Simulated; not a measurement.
# Geometry relaxation of Si2H2F4

System: Si2H2F4.
Method: RKS PBE0-D4/def2-SVP.

The input holds or restrains some coordinates. Figures and captions count atoms from 1; the log counts them from 0 in places.

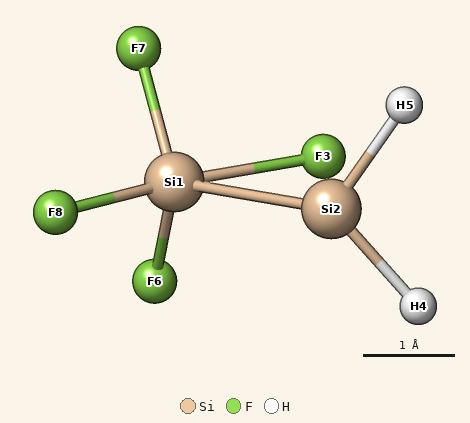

**Figure 1.** The input geometry (ball-and-stick view, seen at a tilt; atoms are numbered from 1 in the order of the input). Bond lengths as drawn: F–Si 1.58 to 1.78 Å, H–Si 1.47 Å and Si–Si 2.31 Å.

## Input
```yaml
crystal:
  periodic: [false, false, false]
  atoms:
    - {symbol: Si, position_ang: [-0.655400, -0.279300, 0.622000]}
    - {symbol: Si, position_ang: [1.155100, 0.675800, -0.453300]}
    - {symbol: F, position_ang: [-0.448700, -0.631600, -1.115100]}
    - {symbol: H, position_ang: [2.225700, -0.182600, -0.971200]}
    - {symbol: H, position_ang: [0.929700, 1.676200, -1.502000]}
    - {symbol: F, position_ang: [-0.590600, -1.828000, 0.944000]}
    - {symbol: F, position_ang: [-2.089900, 0.322900, 0.329100]}
    - {symbol: F, position_ang: [-0.526000, 0.246700, 2.146700]}
basis:
  gaussian: {orbitals: def2-SVP}
hamiltonian: {xc: pbe0, dispersion: d4}
relax: {f_tol: 0.04, max_steps: 150, escape_saddle: false, constraints: [{distance: [0, 2]}, {distance: [0, 1]}, {distance: [1, 2]}]}
```

Machine: 8 threads of Arm Neoverse V1, 23 GiB of memory available, shared host.

Launch command:
```bash
dft run in.yaml --threads 8 --pin off --events-out ev --progress --plain --max-ram 19148MiB
```

## The program's output
```
Functional definition: PBE0
  name "PBE0"
  cite "Adamo & Barone, J. Chem. Phys. 110, 6158 (1999) doi:10.1063/1.478522"
  cite "Perdew, Burke & Ernzerhof, Phys. Rev. Lett. 77, 3865 (1996) doi:10.1103/PhysRevLett.77.3865"
  parent pbe
  parameter a = 0.25
  parameter kappa = 0.804
  parameter beta = 0.06672455060314922
  exchange = (1 - a)*pbe_x(kappa = kappa, mu = beta*pi^2/3) + a*exact_x
  correlation = pbe_c(beta = beta)
997 factors; integrals over basis functions are off by at most 4.0e-4 eV
mean field evaluation 1: about -26624.0269 eV, gradient 5.4e1 eV
mean field evaluation 2: about -26616.2360 eV, gradient 8.8e1 eV
mean field evaluation 4: about -26628.7677 eV, gradient 2.7e0 eV
mean field evaluation 8: about -26628.7897 eV, gradient 5.8e-2 eV
mean field evaluation 16: about -26628.7897 eV, gradient 1.9e-5 eV
mean field -26628.78971780 eV, -978.5899724873 hartree, gradient 1.9e-5 eV, S^2 0.000000; 0 other end points of the search recorded, 0 dependent functions left out
the calculation of the forces begins
reference -26628.78974102 eV, -978.5899733405 hartree; 33, 33 occupied and 69, 69 virtual orbitals, 997 factors
relax step   1: F+E_penalty+E_count = -26628.94758833 eV  Δ(F+E_penalty+E_count) = +0.000e0 eV  max|allowed force component| = 1.146e0 eV/Å  Δτ_max = 0.0000 Å  (26 SCF iters, accepted)
  distance Si 0 - F 2 held at 1.784477 Å   reaction = -5.0340e-1 eV/Å
  distance Si 0 - Si 1 held at 2.312228 Å   reaction = -2.5423e-1 eV/Å
  distance Si 1 - F 2 held at 2.172429 Å   reaction = +1.9942e0 eV/Å
these checks for a lower state are left out or cut short: starts, cluster_reference, orbital_swaps, neighbouring_geometries, increment
997 factors; integrals over basis functions are off by at most 4.0e-4 eV
mean field -26628.95163178 eV, -978.5959227161 hartree, gradient 1.3e-5 eV, S^2 0.000000; 0 other end points of the search recorded, 0 dependent functions left out
the calculation of the forces begins
reference -26628.95165505 eV, -978.5959235715 hartree; 33, 33 occupied and 69, 69 virtual orbitals, 997 factors
relax step   2: F+E_penalty+E_count = -26629.10930055 eV  Δ(F+E_penalty+E_count) = -1.617e-1 eV  max|allowed force component| = 5.791e-1 eV/Å  Δτ_max = 0.1556 Å  (30 SCF iters, accepted)
  distance Si 0 - F 2 held at 1.784477 Å   reaction = -7.2016e-1 eV/Å
  distance Si 0 - Si 1 held at 2.312228 Å   reaction = -4.5910e-1 eV/Å
  distance Si 1 - F 2 held at 2.172429 Å   reaction = +1.4137e0 eV/Å
these checks for a lower state are left out or cut short: starts, cluster_reference, orbital_swaps, neighbouring_geometries, increment
997 factors; integrals over basis functions are off by at most 4.0e-4 eV
mean field -26628.97178384 eV, -978.5966632906 hartree, gradient 1.1e-5 eV, S^2 0.000000; 0 other end points of the search recorded, 0 dependent functions left out
the calculation of the forces begins
reference -26628.97180701 eV, -978.5966641423 hartree; 33, 33 occupied and 69, 69 virtual orbitals, 997 factors
relax step   3: F+E_penalty+E_count = -26629.12914033 eV  Δ(F+E_penalty+E_count) = -1.984e-2 eV  max|allowed force component| = 1.921e-1 eV/Å  Δτ_max = 0.0261 Å  (30 SCF iters, accepted)
  distance Si 0 - F 2 held at 1.784477 Å   reaction = -7.0428e-1 eV/Å
  distance Si 0 - Si 1 held at 2.312228 Å   reaction = -4.2612e-1 eV/Å
  distance Si 1 - F 2 held at 2.172429 Å   reaction = +1.5449e0 eV/Å
these checks for a lower state are left out or cut short: starts, cluster_reference, orbital_swaps, neighbouring_geometries, increment
997 factors; integrals over basis functions are off by at most 4.1e-4 eV
mean field evaluation 32: about -26628.9624 eV, gradient 4.9e-3 eV
mean field -26628.97309666 eV, -978.5967115359 hartree, gradient 1.0e-5 eV, S^2 0.000000; 0 other end points of the search recorded, 0 dependent functions left out
the calculation of the forces begins
reference -26628.97311980 eV, -978.5967123863 hartree; 33, 33 occupied and 69, 69 virtual orbitals, 997 factors
relax step   4: F+E_penalty+E_count = -26629.13021404 eV  Δ(F+E_penalty+E_count) = -1.074e-3 eV  max|allowed force component| = 5.425e-2 eV/Å  Δτ_max = 0.0181 Å  (28 SCF iters, accepted)
  distance Si 0 - F 2 held at 1.784477 Å   reaction = -6.6464e-1 eV/Å
  distance Si 0 - Si 1 held at 2.312228 Å   reaction = -5.5357e-1 eV/Å
  distance Si 1 - F 2 held at 2.172429 Å   reaction = +1.6075e0 eV/Å
these checks for a lower state are left out or cut short: starts, cluster_reference, orbital_swaps, neighbouring_geometries, increment
997 factors; integrals over basis functions are off by at most 4.1e-4 eV
mean field -26628.97359623 eV, -978.5967298948 hartree, gradient 1.0e-5 eV, S^2 0.000000; 0 other end points of the search recorded, 0 dependent functions left out
the calculation of the forces begins
reference -26628.97361939 eV, -978.5967307460 hartree; 33, 33 occupied and 69, 69 virtual orbitals, 997 factors
relax step   5: F+E_penalty+E_count = -26629.13080702 eV  Δ(F+E_penalty+E_count) = -5.930e-4 eV  max|allowed force component| = 4.949e-3 eV/Å  Δτ_max = 0.0094 Å  (29 SCF iters, accepted)
  distance Si 0 - F 2 held at 1.784477 Å   reaction = -6.7514e-1 eV/Å
  distance Si 0 - Si 1 held at 2.312228 Å   reaction = -4.8049e-1 eV/Å
  distance Si 1 - F 2 held at 2.172429 Å   reaction = +1.5665e0 eV/Å
```

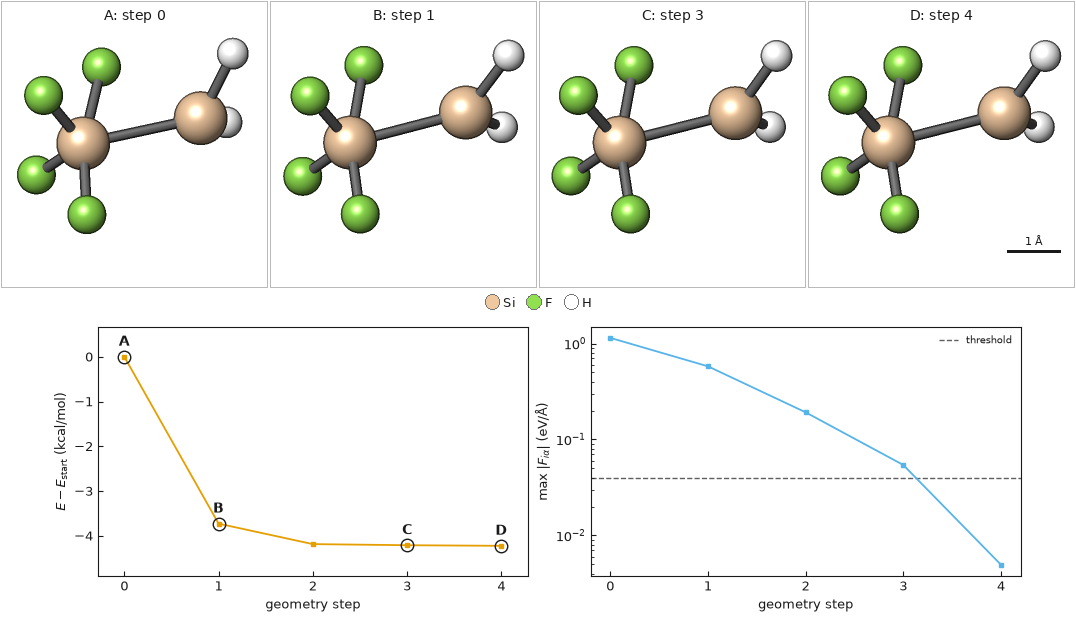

**Figure 2.** Frames of the restrained relaxation (ball-and-stick view, seen at a tilt) above the curves, on which the letters mark them (the first geometry is step 0 here and step 1 in the log).

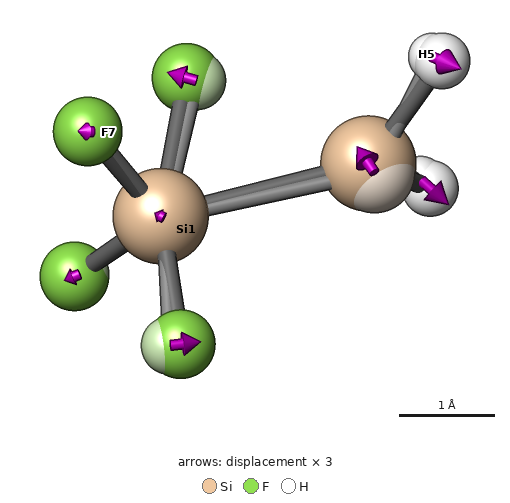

**Figure 3.** Start (faint) and end (solid) with the displacements as pink arrows, magnified 3 times (ball-and-stick view, seen at a tilt). The two geometries are laid on each other by the best rigid fit. The largest moves after the best rigid fit, 0.13 Å, are those of H4 and H5. By element the largest moves are H 0.13 Å, Si 0.13 Å, F 0.11 Å. Distances before and after: Si1–F6 1.583 → 1.611 Å, Si2–H4 1.467 → 1.493 Å, Si1–F8 1.618 → 1.630 Å. Among the angles that change: Si1–Si2–H4 119.6° → 124.3°, F3–Si1–F8 166.5° → 163.7°, Si2–Si1–F8 104.0° → 101.2°. The energy falls by 4.23 kcal/mol in 4 geometry steps. Largest force component left free by the constraints: 1.1 eV/Å at the start, 0.0049 eV/Å at the end. (Atoms are counted from 1 in the order of the input.)

```
997 factors; integrals over basis functions are off by at most 4.1e-4 eV
mean field -26628.97359623 eV, -978.5967298948 hartree, gradient 1.0e-5 eV, S^2 0.000000; 1 other end points of the search recorded, 0 dependent functions left out
the calculation of the forces begins
reference -26628.97361939 eV, -978.5967307460 hartree; 33, 33 occupied and 69, 69 virtual orbitals, 997 factors
Total energy: -26629.13083018 eV, -978.6025081359 hartree
Atom 0 at    -0.684702    -0.303038     0.610181 Å, force    -0.424513    -0.040575     0.894101 eV/Å
Atom 1 at     1.097866     0.609564    -0.545676 Å, force    -0.808696    -0.752562    -0.660191 eV/Å
Atom 2 at    -0.538639    -0.696824    -1.124165 Å, force     1.235971     0.792906    -0.241306 eV/Å
Atom 3 at     2.337222    -0.138656    -0.910079 Å, force    -0.000829    -0.000342     0.000729 eV/Å
Atom 4 at     0.995701     1.785361    -1.459837 Å, force    -0.000811    -0.000382     0.000707 eV/Å
Atom 5 at    -0.623634    -1.871056     0.975021 Å, force     0.000421    -0.000045     0.000604 eV/Å
Atom 6 at    -2.148857     0.316646     0.349879 Å, force    -0.000039     0.000605     0.000406 eV/Å
Atom 7 at    -0.435056     0.298103     2.104875 Å, force    -0.001505     0.000395     0.004949 eV/Å
Dipole moment:     0.910249     0.495516    -0.486955 e Å
```

## Trajectory as extended XYZ (Å, eV, eV/Å), 5 frames, from step=1 to step=5
```
8
Properties=species:S:1:pos:R:3:forces:R:3 step=1 energy=-26628.94759
Si   -0.6554   -0.2793    0.6220   -0.1781   0.0805   0.7210
Si    1.1551    0.6758   -0.4533   -1.3387  -1.2349  -1.0573
F    -0.4487   -0.6316   -1.1151    1.2800   0.9595   0.2371
H     2.2257   -0.1826   -0.9712    0.6703  -0.1336   0.0973
H     0.9297    1.6762   -1.5020    0.1110   0.6678  -0.1313
F    -0.5906   -1.8280    0.9440    0.1396  -1.1465   0.1339
F    -2.0899    0.3229    0.3291   -1.0026   0.4901  -0.3330
F    -0.5260    0.2467    2.1467    0.3185   0.3171   0.3323
8
Properties=species:S:1:pos:R:3:forces:R:3 step=2 energy=-26629.10930
Si   -0.6893   -0.3056    0.6125   -0.0646   0.2169   0.9197
Si    1.0879    0.5992   -0.5577   -0.4630  -0.5654  -0.8484
F    -0.5542   -0.7068   -1.1211    1.2837   0.8003  -0.3311
H     2.3632   -0.1359   -0.9154   -0.3500   0.1310   0.0759
H     1.0093    1.8058   -1.4700   -0.0356  -0.3197   0.2045
F    -0.6221   -1.8575    0.9803    0.0296  -0.5791   0.0794
F    -2.1375    0.3162    0.3589   -0.5247   0.2154  -0.1473
F    -0.4574    0.2847    2.1126    0.1245   0.1006   0.0474
8
Properties=species:S:1:pos:R:3:forces:R:3 step=3 energy=-26629.12914
Si   -0.6849   -0.3031    0.6104   -0.2886   0.0604   0.9166
Si    1.0972    0.6088   -0.5466   -0.7733  -0.7388  -0.6984
F    -0.5397   -0.6975   -1.1238    1.2470   0.7980  -0.2501
H     2.3385   -0.1436   -0.9111   -0.0562   0.0400   0.0119
H     0.9920    1.7876   -1.4627    0.0113  -0.0567   0.0394
F    -0.6155   -1.8658    0.9750   -0.0051  -0.1921   0.0180
F    -2.1411    0.3224    0.3496   -0.1776   0.0552  -0.0524
F    -0.4467    0.2913    2.1093    0.0424   0.0340   0.0151
8
Properties=species:S:1:pos:R:3:forces:R:3 step=4 energy=-26629.13021
Si   -0.6817   -0.3007    0.6110   -0.5346  -0.1151   0.9005
Si    1.1001    0.6107   -0.5470   -0.8155  -0.7580  -0.6626
F    -0.5373   -0.6956   -1.1232    1.2599   0.8083  -0.2456
H     2.3393   -0.1366   -0.9126    0.0003  -0.0066   0.0060
H     0.9989    1.7857   -1.4619   -0.0073   0.0043   0.0030
F    -0.6330   -1.8704    0.9750    0.0385   0.0284   0.0002
F    -2.1518    0.3082    0.3525    0.0398   0.0264   0.0007
F    -0.4347    0.2988    2.1064    0.0187   0.0123  -0.0023
8
Properties=species:S:1:pos:R:3:forces:R:3 step=5 energy=-26629.13081
Si   -0.6847   -0.3030    0.6102   -0.4245  -0.0406   0.8941
Si    1.0979    0.6096   -0.5457   -0.8087  -0.7526  -0.6602
F    -0.5386   -0.6968   -1.1242    1.2360   0.7929  -0.2413
H     2.3372   -0.1387   -0.9101   -0.0008  -0.0003   0.0007
H     0.9957    1.7854   -1.4598   -0.0008  -0.0004   0.0007
F    -0.6236   -1.8711    0.9750    0.0004   0.0000   0.0006
F    -2.1489    0.3166    0.3499    0.0000   0.0006   0.0004
F    -0.4351    0.2981    2.1049   -0.0015   0.0004   0.0049
```

## Results in brief

```tsv
quantity	value
outcome	converged under the restraints of the input
total energy	−26629.1308 eV
mean-field energy	−26628.9736 eV
dispersion energy	−0.1572 eV
SCF solution under orbital rotations	stable
largest force (length of the vector) at the end, held atoms and coordinates included	1.488 eV/Å
dipole moment	5.50 D
wall time	5.5 s (CPU time 34 s)
peak memory	0.23 GiB
```
